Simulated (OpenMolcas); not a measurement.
# HF/3-21G run of CHFO (formyl fluoride)

Wanted: energy and forces of CHFO (formyl fluoride). 

Program for the calculation: OpenMolcas 26.06.

**What was measured.**

From NIST CCCBDB, for the gas: dipole moment 2.02 D.

The runs below are set against these values where they give the same quantity.

**1. Starting point**

The species is CHFO (4 atoms), meant as a singlet with charge 0. SMILES: `O=CF`. Geometry: relaxed at PBE0-D4/def2-TZVP.

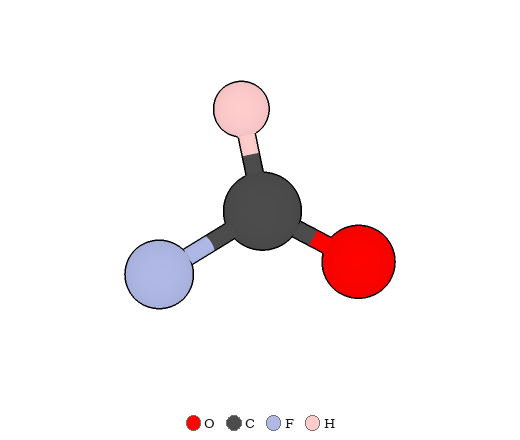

The structure, seen from a chosen angle (oxygen red, carbon dark grey, fluorine light blue, hydrogen pink).

**2. Energy and forces at HF/3-21G**

File geom.xyz:

```xyz
4

O     -0.889340     0.201180     0.827740
C     -0.046400     0.067520     0.021620
F      0.585200    -1.091810    -0.181820
H      0.350540     0.823120    -0.667550
```

File job.input:

```
>>> EXPORT MOLCAS_PRINT=2

&GATEWAY
  BASLIB = $CurrDir
  COORD = geom.xyz
  BASIS = 3-21G
  GROUP = NoSym

&SEWARD

&SCF
  THRESHOLDS = 1e-10 1e-07 1e-07 1e-05
  PRORBITALS = 0

&ALASKA
```

The basis set 3-21G is read from a file made from the Basis Set Exchange's data (not shown).

Launch:

```sh
$ export MOLCAS_MEM=1860
$ pymolcas job.input > job.log
```

The program printed:

```text
--- Start Module: gateway ---

                                              &GATEWAY

                       available to each process: 1.9 GB of memory, 1 thread

 Basis Set     1 Label: O.3-21G
 Basis set is read from library:.
 basistype.tbl is not found

 Basis Set     2 Label: C.3-21G
 Basis set is read from library:.
 basistype.tbl is not found

 Basis Set     3 Label: F.3-21G
 Basis set is read from library:.
 basistype.tbl is not found

 Basis Set     4 Label: H.3-21G
 Basis set is read from library:.
 basistype.tbl is not found

++    Symmetry information:
      ---------------------

                    Character Table for C1

                             E
                    a        1  x, y, xy, Rz, z, xz, Ry, yz, Rx, I
--

++    Basis set information:
      ----------------------

      Basis set label: O.3-21G.........

      Electronic valence basis set:
      ------------------
      Associated Effective Charge   8.000000 au
      Associated Actual Charge      8.000000 au
      Nuclear Model: Point charge

      Shell  nPrim  nBasis  Cartesian Spherical Contaminant
         s       6       3        X
         p       3       2        X

      Basis set label: C.3-21G.........

      Electronic valence basis set:
      ------------------
      Associated Effective Charge   6.000000 au
      Associated Actual Charge      6.000000 au
      Nuclear Model: Point charge

      Shell  nPrim  nBasis  Cartesian Spherical Contaminant
         s       6       3        X
         p       3       2        X

      Basis set label: F.3-21G.........

      Electronic valence basis set:
      ------------------
      Associated Effective Charge   9.000000 au
      Associated Actual Charge      9.000000 au
      Nuclear Model: Point charge

      Shell  nPrim  nBasis  Cartesian Spherical Contaminant
         s       6       3        X
         p       3       2        X

      Basis set label: H.3-21G.........

      Electronic valence basis set:
      ------------------
      Associated Effective Charge   1.000000 au
      Associated Actual Charge      1.000000 au
      Nuclear Model: Point charge

      Shell  nPrim  nBasis  Cartesian Spherical Contaminant
         s       3       2        X
--

++    Molecular structure info:
      -------------------------

                    ************************************************
                    **** Cartesian Coordinates / bohr, angstrom ****
                    ************************************************

     Center  Label                x              y              z                     x              y              z
        1      O1              -1.680609       0.380175       1.564202             -0.889340       0.201180       0.827740
        2      C2              -0.087683       0.127594       0.040856             -0.046400       0.067520       0.021620
        3      F3               1.105868      -2.063222      -0.343590              0.585200      -1.091810      -0.181820
        4      H4               0.662425       1.555471      -1.261487              0.350540       0.823120      -0.667550

                    ***************************************
                    *    InterNuclear Distances / bohr    *
                    ***************************************

               1 O1            2 C2            3 F3            4 H4
    1 O1       0.000000
    2 C2       2.218511        0.000000
    3 F3       4.168250        2.524290        0.000000
    4 H4       3.854302        2.073063        3.759537        0.000000

                    *******************************************
                    *    InterNuclear Distances / angstrom    *
                    *******************************************

               1 O1            2 C2            3 F3            4 H4
    1 O1       0.000000
    2 C2       1.173986        0.000000
    3 F3       2.205743        1.335797        0.000000
    4 H4       2.039609        1.097018        1.989461        0.000000

                    **************************************
                    *    Valence Bond Angles / degree    *
                    **************************************
                          Atom centers                 Phi
                      1 O1       2 C2       3 F3       122.88
                      1 O1       2 C2       4 H4       127.79
                      3 F3       2 C2       4 H4       109.33
--

            Nuclear Potential Energy             67.66550377 au

--- Stop Module: gateway /rc=_RC_ALL_IS_WELL_ ---

--- Start Module: seward ---

                                              &SEWARD

                       available to each process: 1.9 GB of memory, 1 thread

               SEWARD will generate:
                  Multipole Moment integrals up to order  2
                  Kinetic Energy integrals
                  Nuclear Attraction integrals (point charge)
                  One-Electron Hamiltonian integrals
                  Velocity integrals
                  Orbital angular momentum around ( -0.1303  -0.6254   0.3690 )
                  Velocity quadrupole around ( -0.1303  -0.6254   0.3690 )
                  Two-Electron Repulsion integrals

                   Integrals are discarded if absolute value <: 1.00E-14
                   Integral cutoff threshold is set to       <: 1.00E-16

            Nuclear Potential Energy             67.66550377 au

      Basis set specifications :
      Symmetry species         a
      Basis functions           29

--- Stop Module: seward /rc=_RC_ALL_IS_WELL_ ---

--- Start Module: scf ---

                                                &SCF

                       available to each process: 1.9 GB of memory, 1 thread

++    Input section:
      --------------

      Header of the integral files:

      Cartesian coordinates in angstrom:
      -----------------------------------------------------
      No.  Label        X            Y            Z
      -----------------------------------------------------
       1   O1        -0.88934000   0.20118000   0.82774000
       2   C2        -0.04640000   0.06752000   0.02162000
       3   F3         0.58520000  -1.09181000  -0.18182000
       4   H4         0.35054000   0.82312000  -0.66755000
      -----------------------------------------------------
      Nuclear repulsion energy =   67.66550377
--

++    Orbital specifications:
      -----------------------

      Symmetry species               1
                                     a
      Frozen orbitals                0
      Occupied orbitals             12
      Secondary orbitals            17
      Deleted orbitals               0
      Total number of orbitals      29
      Number of basis functions     29
--

      Molecular charge                           0.000

++    Optimization specifications:
      ----------------------------

      SCF Algorithm: Conventional
      Minimized density differences are used
      Number of density matrices in core                 5
      Maximum number of NDDO SCF iterations            400
      Maximum number of HF SCF iterations              400
      Threshold for SCF energy change             1.00E-10
      Threshold for density matrix                1.00E-07
      Threshold for Fock matrix                   1.00E-07
      Threshold for linear dependence             1.00E-09
      Threshold at which DIIS is turned on        1.50E-01
      Maximum depth in the DIIS procedure                5
      Maximum depth in the BFGS Hessian update          30
      Threshold at which QNR/C2DIIS is turned on  7.50E-02
      Threshold for Norm(delta) (QNR/C2DIIS)      1.00E-05
      All orbitals punched on: SCFORB
--

      Input vectors read from INPORB
      Orbital file label: *Guess orbitals

++ Convergence information
                                   SCF        iterations: Energy and convergence statistics

Iter     Tot. SCF        One-elec.       Two-elec.     Energy      Max Dij or  Max Fij      DNorm      TNorm      AccCon     Time
         Energy          Energy          Energy        Change      Delta Norm                                                in Sec.
   1  -211.220462175  -425.611864154   146.725898214   0.00E+00    3.43E-01*   2.09E-01*    5.84E+00   7.15E+01   None         0.
   2  -211.484453783  -425.833115952   146.683158403  -2.64E-01*   2.19E-01*   1.09E-01*    1.98E+00   7.17E+01   EDIIS        0.
   3  -211.530671164  -427.130405841   147.934230913  -4.62E-02*   9.62E-02*   5.21E-02*    6.46E-01   7.19E+01   EDIIS        0.
   4  -211.566112555  -426.250185280   147.018568960  -3.54E-02*   1.34E-02*   1.50E-02*    1.42E-01   7.17E+01   c2DIIS       0.
   5  -211.569687086  -426.448547108   147.213356258  -3.57E-03*   6.53E-03*   3.56E-03*    4.28E-02   7.18E+01   QNRc2DIIS    0.
   6  -211.569746985  -426.473376121   147.238125371  -5.99E-05*   2.38E-03*   2.22E-03*    1.54E-02   7.18E+01   QNRc2DIIS    0.
   7  -211.569775648  -426.466804461   147.231525047  -2.87E-05*   1.96E-03*   5.33E-04*    3.73E-03   7.18E+01   QNRc2DIIS    0.
   8  -211.569779267  -426.462347417   147.227064386  -3.62E-06*   3.85E-04*   2.28E-04*    1.03E-03   7.18E+01   QNRc2DIIS    0.
   9  -211.569779751  -426.465345062   147.230061546  -4.84E-07*   1.69E-04*   6.32E-05*    1.53E-04   7.18E+01   QNRc2DIIS    0.
  10  -211.569779798  -426.464637017   147.229353453  -4.75E-08*   2.60E-05*   1.24E-05*    9.02E-05   7.18E+01   QNRc2DIIS    0.
  11  -211.569779800  -426.464821965   147.229538401  -1.42E-09*   9.71E-06    3.46E-06*    2.24E-05   7.18E+01   QNRc2DIIS    0.
  12  -211.569779800  -426.464793280   147.229509715  -1.78E-10*   1.93E-06    7.69E-07*    1.61E-04   7.18E+01   QNRc2DIIS    0.
  13  -211.569779800  -426.464792462   147.229508897  -7.28E-12    2.93E-07    1.32E-07*    9.41E-04   7.18E+01   QNRc2DIIS    0.
  14  -211.569779800  -426.464792706   147.229509140  -1.14E-13    3.27E-08    1.54E-08     2.24E-04   7.18E+01   QNRc2DIIS    0.

       Convergence after  14 Iterations
--

 *****************************************************************************************************************************
 *                                             SCF/KS-DFT Program, Final results                                             *
 *                                                       Final Results                                                       *
 *****************************************************************************************************************************

::    Total SCF energy                               -211.5697798000
      One-electron energy                            -426.4647927055
      Two-electron energy                             147.2295091404
      Nuclear repulsion energy                         67.6655037651
      Kinetic energy (interpolated)                   210.9096289837
      Virial theorem                                    1.0031300174
      Total spin, S(S+1)                                0.0000000000
      Total spin, S                                     0.0000000000
      Max non-diagonal density matrix element           0.0000000311
      Max non-diagonal Fock matrix element              0.0000000041

      No orbitals printed

++    Molecular charges:
      ------------------

      Mulliken charges per centre
      ---------------------------

                O1      C2      F3      H4
      Total    8.5150  5.3249  9.3843  0.7758

      N-E     -0.5150  0.6751 -0.3843  0.2242

      Total electronic charge=   24.000000

      Total            charge=   -0.000000
--

++    Molecular properties:
      ---------------------

      Charge (e):
                      =   -0.0000
      Dipole Moment (debye):
      Origin of the operator (angstrom)=   -0.0690   -0.3309    0.1952
                   X=  1.1427E+00               Y=  1.3639E+00               Z= -1.6772E+00           Total=  2.4452E+00
      Quadrupole Moment (debye*angstrom):
      Origin of the operator (angstrom)=   -0.0690   -0.3309    0.1952
                  XX= -1.7307E+01              XY=  2.1798E+00              XZ=  1.7171E+00              YY= -1.5925E+01
                  YZ= -1.7921E+00              ZZ= -1.5873E+01
      In traceless form (debye*angstrom)
                  XX= -1.4076E+00              XY=  3.2698E+00              XZ=  2.5756E+00              YY=  6.6500E-01
                  YZ= -2.6882E+00              ZZ=  7.4260E-01
--

--- Stop Module: scf /rc=_RC_ALL_IS_WELL_ ---

--- Start Module: alaska ---

                                              &ALASKA

                       available to each process: 1.9 GB of memory, 1 thread

                     Threshold for contributions to the gradient: 1.000E-07

                    ********************************************
                    * Symmetry Adapted Cartesian Displacements *
                    ********************************************

           Irreducible representation : a
           Basis function(s) of irrep: x, y, xy, Rz, z, xz, Ry, yz, Rx, I

 Basis Label        Type   Center Phase
   1   O1           x         1     1
   2   O1           y         1     1
   3   O1           z         1     1
   4   C2           x         2     1
   5   C2           y         2     1
   6   C2           z         2     1
   7   F3           x         3     1
   8   F3           y         3     1
   9   F3           z         3     1
  10   H4           x         4     1
  11   H4           y         4     1
  12   H4           z         4     1

                     No automatic utilization of translational and rotational invariance of the energy is employed.

 Conventional ERI gradients!

 **************************************************
 *              Molecular gradients               *
 **************************************************

  Irreducible representation: a
 ------------------------------------------------------------------------------------------
                              X                       Y                       Z
 ------------------------------------------------------------------------------------------
  O1                8.68870870075789E-03   -1.44141783957563E-03   -8.28537229981308E-03
  C2               -1.13567824163132E-02   -1.95495890689115E-02    1.89360456648409E-02
  F3               -4.58901671065259E-03    1.03033137660713E-02    7.66935694453075E-04
  H4                7.25709042619571E-03    1.06876931424202E-02   -1.14176090594844E-02
 ------------------------------------------------------------------------------------------

--- Stop Module: alaska /rc=_RC_ALL_IS_WELL_ ---

.##################.
.# Happy landing! #.
.##################.

    Timing: Wall=1.81 User=1.32 System=0.48
```

Wall time 2.1 s (1 thread of Arm Neoverse V1, shared host); peak memory 0.37 GiB.

**3. Results**

At HF/3-21G:

| quantity | value |
| --- | --- |
| total energy | -211.56978 Eh |
| dipole moment | 2.45 D |
| HOMO energy | -13.60 eV |
| LUMO energy | 4.19 eV |
| HOMO–LUMO gap | 17.79 eV |
| largest force on an atom | 1.517 eV/Å |

**Reading.** The largest force is 1.52 eV/Å: the shape isn't a stationary point for this species at this level. Experiment gives 2.02 D for the dipole moment (NIST CCCBDB), so the computed value is 0.43 D (21 %) too high.
